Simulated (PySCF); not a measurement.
# HF/aug-cc-pVDZ (density fitting with cc-pvqz-jkfit) run of C3H8O (1-propanol)

What is the vertical ionisation energy of C3H8O (1-propanol) at HF/aug-cc-pVDZ (density fitting with cc-pvqz-jkfit)? The job is set up through a Python script.

The results are computed with PySCF 2.14.0.

2 further runs of the same task are left out: 2 set aside as unsound or not needed.

**What is known from experiment.**

The rotational constants of the Aa conformer, in which both the CCCO chain and the hydroxyl group are anti, are $A = 26401.4765 \pm 0.0025$ MHz, $B = 3802.15318 \pm 0.00036$ MHz and $C = 3549.45833 \pm 0.00049$ MHz in the ground state, from a fit of rotational spectra with Watson's A-reduced Hamiltonian in representation I$^r$ [1]. They include zero-point vibrational averaging, which typically puts such constants below those of the equilibrium structure by roughly 1 %, far more than the fitted uncertainties.

The dipole moment of the same conformer was measured through the Stark effect in a supersonic expansion, with a cavity Fourier transform microwave spectrometer; the components are $|\mu_a| = 0.3589 \pm 0.0007$ D and $|\mu_b| = 1.2820 \pm 0.0013$ D, with $\mu_c$ zero, and the total is $1.3312 \pm 0.0013$ D [1]. For the Ga conformer, with a gauche chain, a total of $1.4145 \pm 0.0017$ D is quoted from earlier Stark work [1]. The difference of 0.083 D is one between conformers, so each total needs a calculation at its own geometry.

Sources

[1] "Electric Dipole Moments from Stark Effect in Supersonic Expansion: n-Propanol, n-Butanol, and n-Butyl Cyanide" (2023, doi:10.3390/molecules28041692)

This is context; the session makes no direct comparison.

**1. The system as given**

C3H8O: 12 atoms, total charge 0, spin state singlet. As SMILES, `CCCO`. The shape is that of a PBE0-D4/def2-TZVP optimisation. This is one conformer, not always the lowest.

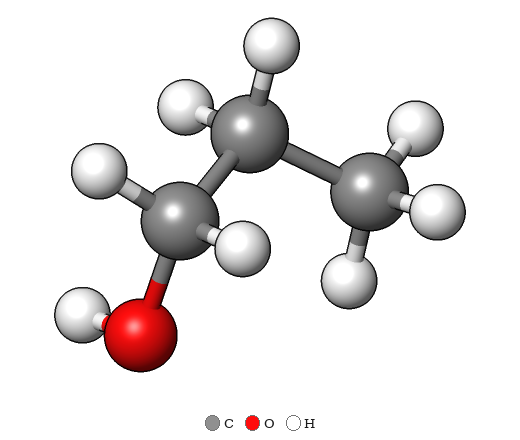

The structure, seen from a chosen angle (carbon grey, oxygen red, hydrogen white).

**2. A single-point energy at HF/aug-cc-pVDZ (density fitting with cc-pvqz-jkfit)**

File start.xyz:

```xyz
12

C     -1.029700     0.785700     0.588800
C     -0.257400    -0.508700     0.404700
C      1.065000    -0.318100    -0.314500
O      0.920600     0.210100    -1.618000
H     -1.212200     1.269700    -0.372400
H     -1.993900     0.610500     1.070800
H     -0.468300     1.489200     1.210100
H     -0.864200    -1.232800    -0.154700
H     -0.055200    -0.973100     1.376600
H      1.682900     0.404900     0.225900
H      1.619100    -1.266700    -0.338200
H      0.411600    -0.415800    -2.139800
```

File calc.py:

```python
from pyscf import gto, scf

mol = gto.M(
    atom='start.xyz',
    spin=0,
    verbose=3,
    basis='aug-cc-pvdz',
    max_memory=1860,
    charge=0,
)

mf = scf.RHF(mol)
mf = mf.density_fit(auxbasis='cc-pvqz-jkfit')
mf.conv_tol = 1e-10
mf.kernel()
if not mf.converged:
    mf = mf.newton().run(mf.mo_coeff, mf.mo_occ)

energy = mf.e_tot
print(f'total energy: {energy:.8f} hartree')
```

The run is started by

```bash
OMP_NUM_THREADS=1 python calc.py
```

Log:

```text
converged SCF energy = -193.144027282711
total energy: -193.14402728 hartree
```

Wall time 3.9 s (1 thread of Arm Neoverse V2, shared host); peak memory 0.28 GiB.

**3. The doublet cation at the same level**

File mol.xyz:

```xyz
12

C     -1.029700     0.785700     0.588800
C     -0.257400    -0.508700     0.404700
C      1.065000    -0.318100    -0.314500
O      0.920600     0.210100    -1.618000
H     -1.212200     1.269700    -0.372400
H     -1.993900     0.610500     1.070800
H     -0.468300     1.489200     1.210100
H     -0.864200    -1.232800    -0.154700
H     -0.055200    -0.973100     1.376600
H      1.682900     0.404900     0.225900
H      1.619100    -1.266700    -0.338200
H      0.411600    -0.415800    -2.139800
```

File calc.py:

```python
from pyscf import gto, scf

system = gto.M(
    atom='mol.xyz',
    spin=1,
    max_memory=1860,
    charge=1,
    basis='aug-cc-pvdz',
    verbose=4,
)

mf = scf.UHF(system)
mf = mf.density_fit(auxbasis='cc-pvqz-jkfit')
mf.conv_tol = 1e-10
mf.kernel()
if not mf.converged:
    mf = mf.newton().run(mf.mo_coeff, mf.mo_occ)

energy = mf.e_tot
print('Final energy', energy)
```

The run is started by

```bash
OMP_NUM_THREADS=1 python calc.py
```

Log:

```text
PySCF version 2.14.0

[INPUT] num. atoms = 12
[INPUT] num. electrons = 33
[INPUT] charge = 1
[INPUT] spin (= nelec alpha-beta = 2S) = 1
[INPUT] symmetry False subgroup None
[INPUT] Mole.unit = angstrom
[INPUT] Symbol           X                Y                Z      unit          X                Y                Z       unit  Magmom
[INPUT]  1 C     -1.029700000000   0.785700000000   0.588800000000 AA   -1.945850990465   1.484757816071   1.112670742144 Bohr   0.0
[INPUT]  2 C     -0.257400000000  -0.508700000000   0.404700000000 AA   -0.486415504463  -0.961303679566   0.764772162611 Bohr   0.0
[INPUT]  3 C      1.065000000000  -0.318100000000  -0.314500000000 AA    2.012558322662  -0.601121880224  -0.594318866176 Bohr   0.0
[INPUT]  4 O      0.920600000000   0.210100000000  -1.618000000000 AA    1.739681870275   0.397031458771  -3.057576869546 Bohr   0.0
[INPUT]  5 H     -1.212200000000   1.269700000000  -0.372400000000 AA   -2.290726008198   2.399385260360  -0.703734008788 Bohr   0.0
[INPUT]  6 H     -1.993900000000   0.610500000000   1.070800000000 AA   -3.767924919770   1.153677799047   2.023518734184 Bohr   0.0
[INPUT]  7 H     -0.468300000000   1.489200000000   1.210100000000 AA   -0.884958744134   2.814180144702   2.286757583336 Bohr   0.0
[INPUT]  8 H     -0.864200000000  -1.232800000000  -0.154700000000 AA   -1.633101316849  -2.329654366364  -0.292340631470 Bohr   0.0
[INPUT]  9 H     -0.055200000000  -0.973100000000   1.376600000000 AA   -0.104312882076  -1.838892491814   2.601396983076 Bohr   0.0
[INPUT] 10 H      1.682900000000   0.404900000000   0.225900000000 AA    3.180220095031   0.765150107836   0.426889131539 Bohr   0.0
[INPUT] 11 H      1.619100000000  -1.266700000000  -0.338200000000 AA    3.059655568283  -2.393716081987  -0.639105375328 Bohr   0.0
[INPUT] 12 H      0.411600000000  -0.415800000000  -2.139800000000 AA    0.777811272871  -0.785748122594  -4.043635961344 Bohr   0.0

nuclear repulsion = 132.919230550474
number of shells = 72
number of NR pGTOs = 228
number of NR cGTOs = 164
basis = aug-cc-pvdz
ecp = {}

******** <class 'pyscf.df.df_jk.DFUHF'> ********
method = DFUHF
initial guess = minao
damping factor = 0
level_shift factor = 0
DIIS = <class 'pyscf.scf.diis.CDIIS'>
diis_start_cycle = 1
diis_space = 8
diis_damp = 0
SCF conv_tol = 1e-10
SCF conv_tol_grad = None
SCF max_cycles = 50
direct_scf = False
number electrons alpha = 17  beta = 16
Set gradient conv threshold to 1e-05
******** <class 'pyscf.df.df.DF'> ********
auxbasis = cc-pvqz-jkfit
init E= -193.636902759518
[... the frontier-level lines of each cycle are left out ...]

cycle= 1 E= -192.629589285131  delta_E= 1.01  |g|= 0.445  |ddm|=  3.1
cycle= 2 E= -192.725324724962  delta_E= -0.0957  |g|= 0.297  |ddm|= 0.639
cycle= 3 E= -192.761961194233  delta_E= -0.0366  |g|= 0.0679  |ddm|= 0.32
cycle= 4 E= -192.77003907605  delta_E= -0.00808  |g|= 0.0594  |ddm|= 0.149
cycle= 5 E= -192.775360901607  delta_E= -0.00532  |g|= 0.0495  |ddm|= 0.0897
cycle= 6 E= -192.782430554029  delta_E= -0.00707  |g|= 0.0479  |ddm|= 0.122
cycle= 7 E= -192.79311310203  delta_E= -0.0107  |g|= 0.032  |ddm|= 0.212
cycle= 8 E= -192.798439130789  delta_E= -0.00533  |g|= 0.011  |ddm|= 0.203
cycle= 9 E= -192.798620392246  delta_E= -0.000181  |g|= 0.00716  |ddm|= 0.0499
cycle= 10 E= -192.798581964309  delta_E= 3.84e-05  |g|= 0.00862  |ddm|= 0.0421
cycle= 11 E= -192.798693158722  delta_E= -0.000111  |g|= 0.00235  |ddm|= 0.0282
cycle= 12 E= -192.798710694127  delta_E= -1.75e-05  |g|= 0.0026  |ddm|= 0.0106
cycle= 13 E= -192.798734210329  delta_E= -2.35e-05  |g|= 0.00119  |ddm|= 0.0121
cycle= 14 E= -192.798743978935  delta_E= -9.77e-06  |g|= 0.00136  |ddm|= 0.00943
cycle= 15 E= -192.798749068601  delta_E= -5.09e-06  |g|= 0.00032  |ddm|= 0.00733
cycle= 16 E= -192.798749533071  delta_E= -4.64e-07  |g|= 0.000138  |ddm|= 0.00224
cycle= 17 E= -192.79874959186  delta_E= -5.88e-08  |g|= 6.36e-05  |ddm|= 0.000629
cycle= 18 E= -192.798749603445  delta_E= -1.16e-08  |g|= 2.78e-05  |ddm|= 0.000308
cycle= 19 E= -192.798749605231  delta_E= -1.79e-09  |g|= 1.29e-05  |ddm|= 9e-05
cycle= 20 E= -192.798749605641  delta_E= -4.1e-10  |g|= 5.86e-06  |ddm|= 4.3e-05
cycle= 21 E= -192.798749605726  delta_E= -8.46e-11  |g|= 3.03e-06  |ddm|= 1.81e-05
Extra cycle  E= -192.79874960574  delta_E= -1.44e-11  |g|= 2.09e-06  |ddm|= 5.12e-06
converged SCF energy = -192.79874960574  <S^2> = 0.76246311  2S+1 = 2.0124245
Final energy -192.79874960574034
```

Run time: 12 s. Hardware: 1 thread of Arm Neoverse V2, shared host; peak memory 0.28 GiB.

**4. What came out**

Level: HF/aug-cc-pVDZ (density fitting with cc-pvqz-jkfit).

| quantity | value |
| --- | --- |
| singlet C3H8O: total energy | -193.14403 Eh |
| singlet C3H8O: dipole moment | 1.78 D |
| singlet C3H8O: HOMO energy | -11.85 eV |
| singlet C3H8O: LUMO energy | 0.96 eV |
| singlet C3H8O: HOMO–LUMO gap | 12.82 eV |
| doublet cation: total energy | -192.79875 Eh |
| doublet cation: HOMO energy (highest over α and β) | -18.29 eV |
| doublet cation: LUMO energy (lowest over α and β) | -6.87 eV |
| doublet cation: ⟨S²⟩ | 0.762 |
| vertical ionisation energy (to the doublet cation) | 9.395 eV |

Removing an electron at fixed nuclei costs 9.40 eV (217 kcal/mol). The negative HOMO energy of the first species, 11.85 eV, lies 2.46 eV above that difference.
